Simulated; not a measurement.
# Formation energy of Sn_C in MgB₂C₂

Sn on a C site (Sn_C) in MgB₂C₂ (Pnnm), in a supercell of 80 atoms, by PBEsol. Formation energies are given with chemical potentials of the pure elements. For C that is the C-rich limit. Other conditions shift all charge states alike, by an amount that depends on the compounds of Sn too. Each straight piece belongs to one charge state, whose charge is the slope; dots mark the transition levels.

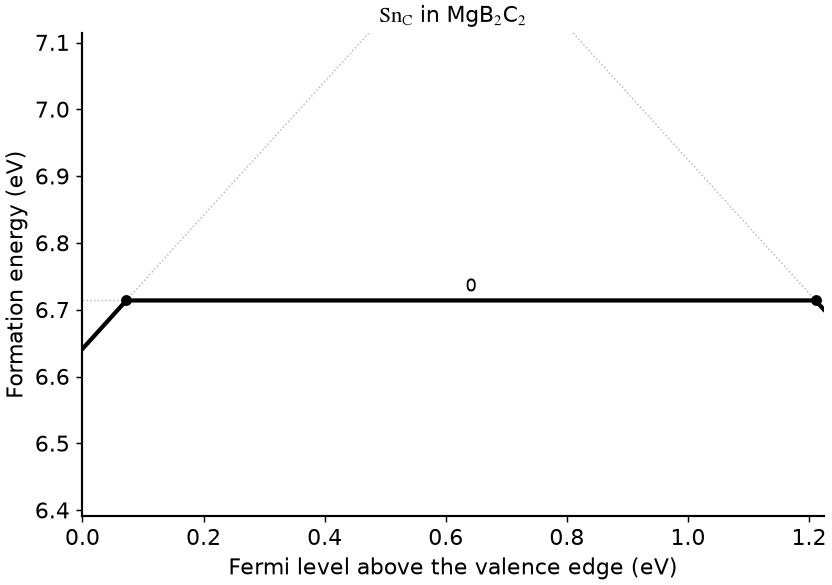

As the Fermi level rises through the gap, the lowest state goes +1 → 0 → −1. The transition levels are ε(+1/0) = 0.07 eV and ε(0/−1) = 1.21 eV above the valence edge. ε(+1/0) and ε(0/−1) lie so close to a band edge that a cell of 80 atoms can't tell them from shallow levels.

```
charge state  formation energy at the valence edge (eV)  at the conduction edge (eV)
          +1                                       6.64                         7.87
           0                                       6.71                         6.71
          −1                                       7.92                         6.70
```

Charge states from +1 to −1 were run. The corrections for finite cell size reach 0.59 eV. PBEsol gives a gap of 1.22 eV, probably less than the measured one, and it can misplace deep levels by several tenths of an eV. The chemical potential of Sn is that of the pure element; where a compound with the host's elements holds it more firmly, the true limit is lower, which raises all these energies alike and leaves the levels alone. Whether MgB₂C₂ takes this structure at room conditions isn't tested here.

Values given without a source come from calculations.

Measured cost of this study's runs, whether or not they are used above, all on 2 threads of Arm Neoverse V1, shared host:

| run | level | formula | atoms | charge | k-mesh | cutoff | wall time |
| --- | --- | --- | --- | --- | --- | --- | --- |
| cell relaxation | PBEsol | MgB2C2 | 10 | 0 | 6×4×10 | 420 eV | 22 s |
| DFPT phonons | PBEsol | MgB2C2 | 10 | 0 | 5×4×9 | 420 eV | 3.9 min |
| relaxation of atoms | PBEsol, spin-polarised | Mg16SnB32C31 | 80 | -1 | 1×1×1 | 420 eV | 7.7 min |
| relaxation of atoms | PBEsol | Mg16SnB32C31 | 80 | 0 | 1×1×1 | 420 eV | 3.8 min |
| relaxation of atoms | PBEsol, spin-polarised | Mg16SnB32C31 | 80 | +1 | 1×1×1 | 420 eV | 8.7 min |
| relaxation of atoms | PBEsol | MgB2C2 | 20 in the unit cell | 0 | 1×1×1 | 420 eV | 45 s |
| SCF and fields at the nuclei, from a saved state | PBEsol, spin-polarised | Mg16SnB32C31 | 80 | -1 | 1×1×1 | 420 eV | 54 s |
| SCF, from a saved state | PBEsol | Mg16SnB32C31 | 80 | 0 | 1×1×1 | 420 eV | 20 s |
| SCF and fields at the nuclei, from a saved state | PBEsol, spin-polarised | Mg16SnB32C31 | 80 | +1 | 1×1×1 | 420 eV | 51 s |
| SCF | PBEsol | MgB2C2 | 80 | 0 | 1×1×1 | 420 eV | 21 s |
| place-levels (post-processing) | PBEsol | Mg16SnB32C31 | 80 | 0 | – | – | 1.9 min |

Each time is that of one step. Some steps read the files of earlier runs, which need not all be listed here.
